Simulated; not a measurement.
Run report: Sc2Al, geometry relaxation (part 1 of 2)

System: Sc2Al (P6₃/mmc, 6 atoms in the cell).
Method: DFT r2SCAN+rVV10, scalar-relativistic, plane waves, PAW, no spin polarisation.

The structure derives from a Materials Project entry. It belongs to a series of runs on one base structure; here: dispersion relaxed: r2SCAN, rVV10. Figures and captions count atoms from 1; the log counts them from 0 in places.

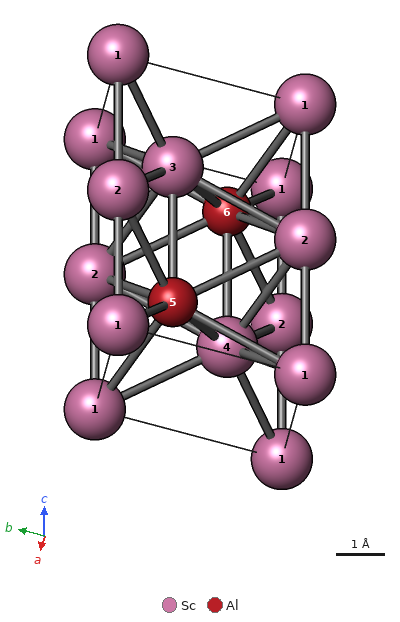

The input geometry (ball-and-stick view of the cell of the calculation, seen at an oblique angle; atoms are numbered from 1 in the order of the input). An atom can appear more than once, as a periodic image. Near neighbours in the periodic cell (some may lie outside the picture): Sc has 6 Al at 3.22 Å and 8 Sc at 3.08 to 3.22 Å; Sc has 5 Al at 2.82 to 3.08 Å and 6 Sc at 3.22 Å; Al has 11 Sc at 2.82 to 3.22 Å.

Input:
```yaml
crystal:
  lattice:
    - [4.8926114005, 0.0, 0.0]
    - [-2.4463057002, 4.2371257637, 0.0]
    - [0.0, 0.0, 6.16142057]
  atoms:
    - { symbol: Sc, position: [0.0, 0.0, 0.0] }
    - { symbol: Sc, position: [0.0, 0.0, 0.5] }
    - { symbol: Sc, position: [0.3333333333, 0.6666666667, 0.75] }
    - { symbol: Sc, position: [0.6666666667, 0.3333333333, 0.25] }
    - { symbol: Al, position: [0.3333333333, 0.6666666667, 0.25] }
    - { symbol: Al, position: [0.6666666667, 0.3333333333, 0.75] }
basis:
  ecutwfc: 500
kpoints:
  mp_grid: { grid: [12, 12, 6] }
hamiltonian:
  xc: r2scan
  dispersion: rvv10
scf:
  occupations: { method: gaussian, width: 0.1 }
output:
  forces: true
  stress: true
  eigenvalues: true
relax:
  adjacent_minimum: "off"
  f_tol: 0.01
  max_steps: 60
  cell: { stress_tol: 0.05 }
```

Hardware: 1 thread of Intel Xeon @ 2.50GHz (Skylake/Cascade Lake), 16 GiB of memory available, shared host.

Launched with:
```bash
dft run input.yaml --threads 1 --pin off --max-ram 2560MiB --backend cpu --events-out ev --progress --plain --runs-dir out
```

What the program printed:
```
Engine: dft, x86_64-unknown-linux-gnu
Pseudopotentials: kind: paw
Pseudopotential: Sc, paw, valence charge 11, recommended cutoff 500 eV (meta_gga), Sc.paw
Pseudopotential: Al, paw, valence charge 3, recommended cutoff 500 eV (meta_gga), Al.paw
Functional definition: r2SCAN+rVV10
  parameter k0 = 0.174
  parameter k1 = 0.065
  parameter a1 = 4.9479
  exchange = r2scan_x(k0 = k0, k1 = k1, a1 = a1)
  correlation = r2scan_c + rvv10(11.95, 0.0093)
Crystal: 6 atoms, lattice volume = 127.730 Å³
Basis set: ecut = 500 eV, 3221 PW (Γ), exchange–correlation on 160×160×216 points (64 copies of the dense FFT grid, shifted against one another)
Bands: 31, of which v1, the nominal top of the filled ones, is band 25 counted from 1 (24 counted from 0)
Symmetry: 24 space group operations
Space group: P63/mmc (ITA 194), of the structure as read, at distance tolerance 5.0e-5 Å
k-points: 76 of 864
Non-local potential: Sc, projectors of the file, l = 0: 3, l = 1: 2, l = 2: 3, l = 3: 1
Non-local potential: Al, projectors of the file, l = 0: 2, l = 1: 2, l = 2: 1
PAW form: soft (Blöchl's): semilocal exchange-correlation on the pseudo side does not see the compensation charge
rVV10 density: all electrons in the spheres
PAW frozen core: Sc, regenerated for the run's functional (the file was generated under x = pbe(κ = 0.804, μ = 0.2195149727645171), c = pbe(β = 0.06672455060314922))
PAW frozen core: Al, regenerated for the run's functional (the file was generated under x = pbe(κ = 0.804, μ = 0.2195149727645171), c = pbe(β = 0.06672455060314922))
PAW one-centre angular grid: Sc, 590 points (default); XC on 160 Gauss nodes
PAW one-centre angular grid: Al, 302 points (default); XC on 160 Gauss nodes
Initial density: superposition of atomic densities (neutral atoms: chi_scale 0, normalization atom), corrected by the library's trained network
Initial wavefunctions: pseudopotential atomic-orbital guess
Functional: x = r2scan, c = r2scan + rvv10(b = 11.95, C = 0.0093); τ floored in thin density (d = 2e-4 eV/Å³)
SCF iter   1: F=—  HF=-9641.712545 eV  |F-HF|=—  |Δ(HF+E_count)|=         —  Δρ=1.19e-2  dr2=2.25e-1  dr2_τ=2.11e-2  ethr=1.77e-3  ⟨swp⟩=6.0  Hψ=10057  notcnv=0
preconditioner: auto → Kerker (q_TF=auto, 2.333 Å⁻¹)  [metal: Δε(μ)=0.001 eV  Ē_g=3.604 eV  σ=0.100 eV  W_gap=0.01  n_scr=22 (ndim 8)  ℏωp=13.9 eV  f_vac=0.000  D(μ)=6.67/eV (n_scr^D=60)]
SCF iter   2: F=—  HF=-9641.789883 eV  |F-HF|=—  |Δ(HF+E_count)|=   7.73e-2  Δρ=4.81e-3  dr2=4.06e-2  dr2_τ=1.47e-3  ethr=4.49e-4  ⟨swp⟩=3.4  Hψ=5190  notcnv=0  defer=29
SCF iter   3: F=—  HF=-9641.781926 eV  |F-HF|=—  |Δ(HF+E_count)|=   7.96e-3  Δρ=1.45e-3  dr2=2.58e-3  dr2_τ=2.81e-4  ethr=8.13e-5  ⟨swp⟩=3.0  Hψ=4477  notcnv=0  defer=29
SCF iter   4: F=—  HF=-9641.782739 eV  |F-HF|=—  |Δ(HF+E_count)|=   8.13e-4  Δρ=7.11e-4  dr2=8.86e-4  dr2_τ=7.68e-5  ethr=5.16e-6  ⟨swp⟩=2.1  Hψ=3035  notcnv=0  defer=29
SCF iter   5: F=—  HF=-9641.782721 eV  |F-HF|=—  |Δ(HF+E_count)|=   1.76e-5  Δρ=1.79e-4  dr2=4.80e-5  dr2_τ=9.26e-7  ethr=1.77e-6  ⟨swp⟩=2.2  Hψ=3027  notcnv=0  defer=29
SCF iter   6: F=—  HF=-9641.782794 eV  |F-HF|=—  |Δ(HF+E_count)|=   7.24e-5  Δρ=5.47e-5  dr2=4.75e-6  dr2_τ=1.36e-7  ethr=9.60e-8  ⟨swp⟩=2.8  Hψ=4237  notcnv=0  defer=28
SCF iter   7: F=—  HF=-9641.782795 eV  |F-HF|=—  |Δ(HF+E_count)|=   1.04e-6  Δρ=1.20e-5  dr2=2.35e-7  dr2_τ=5.79e-9  ethr=9.50e-9  ⟨swp⟩=2.0  Hψ=2824  notcnv=0  defer=28
SCF iter   8: F=-9641.782795 eV  HF=-9641.782795 eV  |F-HF|=2.00e-9  |Δ(HF+E_count)|=   3.13e-8  Δρ=2.35e-6  dr2=9.76e-9  dr2_τ=4.24e-10  ethr=2.00e-10  ⟨swp⟩=6.7  Hψ=8210  notcnv=0
SCF 1 converged in 8 iterations: F = -9641.782795 eV  dr2 = 9.76e-9
  greatest PAW one-centre occupation: 0.998 electrons in one spin orbital (limit 2), on the Sc atom at site 1 (counted from 0), in its partial waves of l = 0
relax step   1: F+E_penalty+E_count = -9641.78279465 eV  Δ(F+E_penalty+E_count) = +0.000e0 eV  max|allowed force component| = 1.060e-17 eV/Å  Δτ_max = 0.0000 Å  P = -0.642 GPa  Ω = 127.730 Å³  (8 SCF iters, dr2 threshold 1.00e-7 eV, accepted)
Crystal: 6 atoms, lattice volume = 125.817 Å³
Basis set: ecut = 500 eV, 3149 PW (Γ), exchange–correlation on 160×160×216 points (64 copies of the dense FFT grid, shifted against one another)
rVV10 density: all electrons in the spheres
Initial density: handed on by an earlier stage of this run
Initial wavefunctions: those handed on with the density
iter 1 solved again at ethr=2.02e-7 eV; its pass at ethr=3.10e-3 eV (dr2=1.01e-4 eV) is discarded
SCF iter   1: F=—  HF=-9641.771632 eV  |F-HF|=—  |Δ(HF+E_count)|=         —  Δρ=3.02e-4  dr2=9.87e-5  dr2_τ=5.73e-3  ethr=2.02e-7  ⟨swp⟩=2.1  Hψ=14175  notcnv=0
preconditioner: auto → Kerker (q_TF=auto, 2.339 Å⁻¹)  [metal: Δε(μ)=0.015 eV  Ē_g=3.515 eV  σ=0.100 eV  W_gap=0.08  n_scr=22 (ndim 8)  ℏωp=14.0 eV  f_vac=0.000  D(μ)=6.96/eV (n_scr^D=72)]
SCF iter   2: F=—  HF=-9641.784579 eV  |F-HF|=—  |Δ(HF+E_count)|=   1.29e-2  Δρ=2.26e-4  dr2=5.78e-5  dr2_τ=2.39e-6  ethr=1.97e-7  ⟨swp⟩=2.0  Hψ=4358  notcnv=0
SCF iter   3: F=—  HF=-9641.784593 eV  |F-HF|=—  |Δ(HF+E_count)|=   1.38e-5  Δρ=1.25e-4  dr2=1.78e-5  dr2_τ=5.91e-7  ethr=1.16e-7  ⟨swp⟩=1.1  Hψ=2388  notcnv=0
SCF iter   4: F=—  HF=-9641.784599 eV  |F-HF|=—  |Δ(HF+E_count)|=   6.40e-6  Δρ=2.61e-5  dr2=1.17e-6  dr2_τ=5.09e-8  ethr=3.56e-8  ⟨swp⟩=2.1  Hψ=2891  notcnv=0
SCF iter   5: F=-9641.784599 eV  HF=-9641.784599 eV  |F-HF|=2.53e-7  |Δ(HF+E_count)|=   1.52e-7  Δρ=1.53e-5  dr2=4.11e-7  dr2_τ=2.64e-8  ethr=1.20e-9  ⟨swp⟩=6.1  Hψ=9361  notcnv=0
SCF 2 converged in 5 iterations: F = -9641.784599 eV  dr2 = 4.11e-7
relax step   2: F+E_penalty+E_count = -9641.78459901 eV  Δ(F+E_penalty+E_count) = -1.804e-3 eV  max|allowed force component| = 9.926e-18 eV/Å  Δτ_max = 0.0000 Å  P = +0.493 GPa  Ω = 125.817 Å³  energy of the carried Pulay correction = +8.323e-4 eV  (5 SCF iters, dr2 threshold 6.00e-7 eV, accepted)
Crystal: 6 atoms, lattice volume = 126.645 Å³
Basis set: ecut = 500 eV, 3197 PW (Γ), exchange–correlation on 160×160×216 points (64 copies of the dense FFT grid, shifted against one another)
rVV10 density: all electrons in the spheres
iter 1 solved again at ethr=4.47e-8 eV; its pass at ethr=3.10e-3 eV (dr2=2.23e-5 eV) is discarded
SCF iter   1: F=—  HF=-9641.783145 eV  |F-HF|=—  |Δ(HF+E_count)|=         —  Δρ=1.28e-4  dr2=1.61e-5  dr2_τ=1.10e-3  ethr=4.47e-8  ⟨swp⟩=2.4  Hψ=12652  notcnv=0
preconditioner: auto → Kerker (q_TF=auto, 2.337 Å⁻¹)  [metal: Δε(μ)=0.009 eV  Ē_g=3.504 eV  σ=0.100 eV  W_gap=0.05  n_scr=22 (ndim 8)  ℏωp=14.0 eV  f_vac=0.000  D(μ)=7.00/eV (n_scr^D=72)]
SCF iter   2: F=—  HF=-9641.785484 eV  |F-HF|=—  |Δ(HF+E_count)|=   2.34e-3  Δρ=9.06e-5  dr2=9.09e-6  dr2_τ=3.60e-7  ethr=3.22e-8  ⟨swp⟩=2.0  Hψ=4358  notcnv=0
SCF iter   3: F=—  HF=-9641.785486 eV  |F-HF|=—  |Δ(HF+E_count)|=   2.17e-6  Δρ=5.10e-5  dr2=2.91e-6  dr2_τ=1.02e-7  ethr=1.82e-8  ⟨swp⟩=1.1  Hψ=2396  notcnv=0
SCF iter   4: F=-9641.785487 eV  HF=-9641.785487 eV  |F-HF|=1.57e-8  |Δ(HF+E_count)|=   1.06e-6  Δρ=1.10e-5  dr2=1.69e-7  dr2_τ=6.63e-9  ethr=1.20e-9  ⟨swp⟩=3.1  Hψ=7679  notcnv=0
SCF 3 converged in 4 iterations: F = -9641.785487 eV  dr2 = 1.69e-7
  greatest PAW one-centre occupation: 0.998 electrons in one spin orbital (limit 2), on the Sc atom at site 0 (counted from 0), in its partial waves of l = 0
relax step   3: F+E_penalty+E_count = -9641.78548736 eV  Δ(F+E_penalty+E_count) = -8.884e-4 eV  max|allowed force component| = 1.195e-17 eV/Å  Δτ_max = 0.0000 Å  P = -0.006 GPa  Ω = 126.645 Å³  energy of the carried Pulay correction = +4.699e-4 eV  (4 SCF iters, dr2 threshold 6.00e-7 eV, accepted)
rVV10 density: all electrons in the spheres
Initial wavefunctions: pseudopotential atomic-orbital guess (no wavefunctions were taken with the density)
iter 1 solved again at ethr=9.34e-8 eV; its pass at ethr=3.10e-3 eV (dr2=4.67e-5 eV) is discarded
SCF iter   1: F=—  HF=-9641.784963 eV  |F-HF|=—  |Δ(HF+E_count)|=         —  Δρ=2.41e-5  dr2=2.31e-7  dr2_τ=5.99e-7  ethr=9.34e-8  ⟨swp⟩=3.3  Hψ=15880  notcnv=0
preconditioner: auto → Kerker (q_TF=auto, 2.337 Å⁻¹)  [metal: Δε(μ)=0.010 eV  Ē_g=3.504 eV  σ=0.100 eV  W_gap=0.05  n_scr=22 (ndim 8)  ℏωp=14.0 eV  f_vac=0.000  D(μ)=7.00/eV (n_scr^D=72)]
SCF iter   2: F=—  HF=-9641.785025 eV  |F-HF|=—  |Δ(HF+E_count)|=   6.25e-5  Δρ=1.32e-5  dr2=7.11e-8  dr2_τ=2.85e-8  ethr=4.62e-10  ⟨swp⟩=2.0  Hψ=2884  notcnv=0
SCF iter   3: F=—  HF=-9641.785025 eV  |F-HF|=—  |Δ(HF+E_count)|=   4.01e-8  Δρ=4.00e-6  dr2=2.40e-8  dr2_τ=2.11e-9  ethr=1.42e-10  ⟨swp⟩=2.1  Hψ=2770  notcnv=0
SCF iter   4: F=—  HF=-9641.785025 eV  |F-HF|=—  |Δ(HF+E_count)|=   1.44e-9  Δρ=1.23e-6  dr2=9.48e-10  dr2_τ=2.96e-10  ethr=4.80e-11  ⟨swp⟩=2.0  Hψ=2879  notcnv=0
SCF iter   5: F=-9641.785025 eV  HF=-9641.785025 eV  |F-HF|=1.09e-11  |Δ(HF+E_count)|=  5.51e-10  Δρ=2.15e-7  dr2=4.32e-11  dr2_τ=8.98e-12  ethr=1.00e-12  ⟨swp⟩=3.2  Hψ=8290  notcnv=0
SCF 4 converged in 5 iterations: F = -9641.785025 eV  dr2 = 4.32e-11
relax step   4: F+E_penalty+E_count = -9641.78502521 eV  Δ(F+E_penalty+E_count) = +4.622e-4 eV  max|allowed force component| = 9.830e-18 eV/Å  Δτ_max = 0.0000 Å  P = -0.007 GPa  Ω = 126.645 Å³  stress off target by 7.54e-3 GPa  SCF on the basis re-selected at this cell (its energy is not comparable with the rows above)  (5 SCF iters)
```

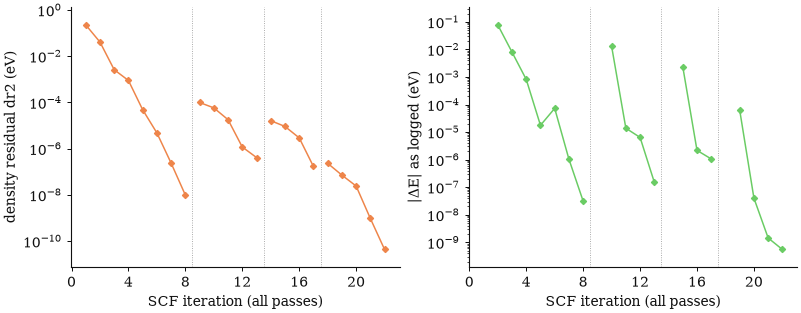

Convergence of the self-consistent field: density residual dr2 and size of the energy change against the SCF iteration. The dotted lines part the SCF passes of the relaxation: geometry steps, rejected trials and re-solves on a re-selected basis. The passes take 8, 5, 4 and 5 iterations.

Timing: the r2SCAN+rVV10 cell relaxation behind this (6 atoms in its input) took 2.6 min of wall time on one thread of Intel Xeon Platinum 8259CL (Skylake/Cascade Lake). The machine was shared, and the program was a development build.
